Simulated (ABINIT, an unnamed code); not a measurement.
# W (Tungsten): heat capacity C_V against temperature, fitted and tested on a withheld row

System: W (Tungsten), 1 W in the cell, space group Im-3m. Cell as run: a = 2.758, b = 2.758, c = 2.758 Å, angles 109.5, 109.5, 109.5°, 1 atoms.

Method: DFT PBE, scalar-relativistic, plane waves, PseudoDojo norm-conserving pseudopotentials (ABINIT 10.8.3). Settings shared by all rows: cutoff 31 Ha, 12×12×12 k-mesh, nonlocal form Legendre, Gaussian occupations, smearing width 0.01 Ha, 6×6×6 q-mesh, DOS mesh 20×20×20. These meshes don't fix the electron-phonon coupling of W (Tungsten): λ on the q mesh runs from 0.26 to 0.39 with the way of summing, weak coupling throughout. λ is 0.29 by tetrahedra on the dense mesh and 0.29 by the unnamed code's sums without a broadening; neither is converged in the meshes. These are harmonic frequencies at zero temperature: anharmonic shifts and linewidths and thermal expansion are left out. Spin-orbit coupling is left out, which can matter for the heavy elements here. The cutoff lies under the value recommended for these files.

Harmonic thermodynamic functions per atom, summed over the density of states scaled to three modes an atom; melting is ignored.

Results; the value marked ? is withheld:

```csv
temperature (K),heat capacity C_V (J/mol-atom/K)
0,0.00
50,6.36
100,16.54
200,22.37
300,23.75
400,24.26
500,?
600,24.64
700,24.72
800,24.77
900,24.81
1000,24.83
```

Q: Fit the rows given and predict the heat capacity C_V at temperature = 500 K.

**Law.** At high temperature the harmonic heat capacity approaches 3R as C_V = 3R (1 − Θ²/20T² + b/T⁴), a parabola in 1/T², with Θ the second-moment Debye temperature. Only rows above 0.85 × 3R are used. In symbols, C_V = c0 + c1 w + c2 w², w = 10⁴/T², with heat capacity C_V in J/mol-atom/K.

**Fit.** Least squares on 8 rows gives c0 = 24.9442, c1 = -11.1193 and c2 = 3.2904.

```csv
temperature (K),w,computed,fit,computed − fit
200,0.25,22.37,22.370,0.000
300,0.11111,23.75,23.749,0.001
400,0.0625,24.26,24.262,-0.002
600,0.027778,24.64,24.638,0.002
700,0.020408,24.72,24.719,0.001
800,0.015625,24.77,24.771,-0.001
900,0.012346,24.81,24.807,0.003
1000,0.01,24.83,24.833,-0.003
```

The intercept, 24.94, stands against 3R = 24.94 J/(mol K). From the linear term, Θ = √(−20 × 10⁴ c1 / c0) = 299 K.

**Prediction.** At temperature = 500 K, w = 0.04, so the law predicts 24.505 J/mol-atom/K. The computed value is 24.50 J/mol-atom/K, within one unit of its last digit of the prediction. The row lies between fitted rows, so this is an interpolation. The miss is of the size of the rounding of the printed values.

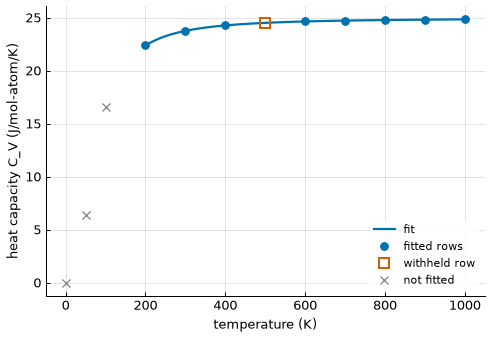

The rows, the fitted law and the withheld row.

Measured cost of this study's runs, whether or not they are used above (ABINIT, PBE, W, 1 atom, k-mesh 12×12×12, cutoff 31 Ha), on shared hosts:

| run | q-mesh | hardware | wall time |
| --- | --- | --- | --- |
| single point | – | 16 MPI ranks of Arm Neoverse V2 | 3.5 s |
| phonons by linear response | 6×6×6 | 16 MPI ranks of Arm Neoverse V2 | 18 min |
| phonon density of states | 6×6×6 | 1 thread of Arm Neoverse V2 | 0.68 s |

Each time is that of one step. Some steps read the files of earlier runs, which need not all be listed here.

[Host names and launcher messages were left out of these logs when they were recorded.]

[Logs are printed without paths, hosts, clocks, repeated set-up lines and the standing remarks that a program may print on its own settings, such as how far it seeks lower states.]

[Hosts, paths, dates, database ids (printed as entryN), source tags and the programs' standing remarks are cut or masked in the printed files.]
